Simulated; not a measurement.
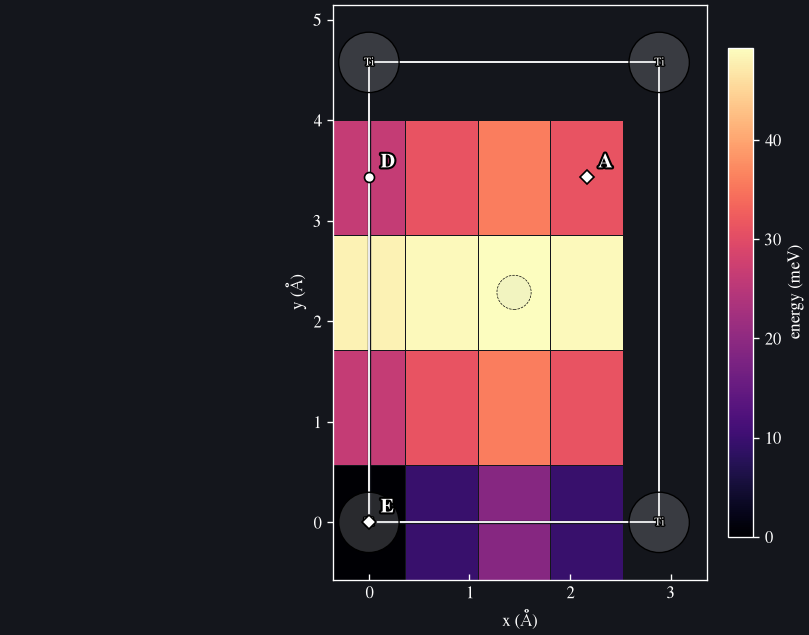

CO on a Ti(100) slab cut from the P6_3/mmc phase, its upper half relaxed before the scan (12 atoms of substrate and one adsorbate in a 2 × 1 cell). CO (O end down) is moved over the surface cell at a fixed height above a rigid substrate; the origin of the map has the adsorbate above Ti11; the height is held at 3.40 Å. Places are given modulo a cell vector. The map is drawn in real space over the plane of the surface. The grid has 4 × 4 points; 9 points were computed and 7 follow by symmetry. Places are given in fractions of the 1 × 1 surface cell. All energies are given in meV relative to the lowest grid point. At a fixed height the lowest place need not be the adsorption site. The runs have no spin polarisation; a magnetic state may lie lower. Theory: DFT PBE+D3(BJ), scalar-relativistic, plane waves, PAW. Settings: cutoff 420 eV, k-mesh 5×6×1, gaussian smearing 0.1 eV, no spin polarisation.

The picture shows one coloured cell a grid point, labelled circles for the atoms of the top layer and small ones for the second layer, the outline of one cell of the plane, lettered points.

Q: Is A the lowest point of the computed grid?

A: No. A lies 31.1 meV above the lowest grid point, which is at the top site over a surface Ti atom, (0/4, 0/4) of the cell vectors.

Q: Rank the lettered points by energy, lowest first.

A: E (0.0 meV), D (26.3 meV), A (31.1 meV).

PAW datasets: the set soft_1.

Timing: the run behind this (14 atoms in its input) took 6.4 min of wall time on 4 threads of AMD EPYC 7R13 (Zen 3). Launch command: `dft run input.yaml --threads 4 --pin off --max-ram 12288MiB --backend cpu --events-out ev --progress --plain --runs-dir out`. The host was shared, so the time is rough. The program was a development build.
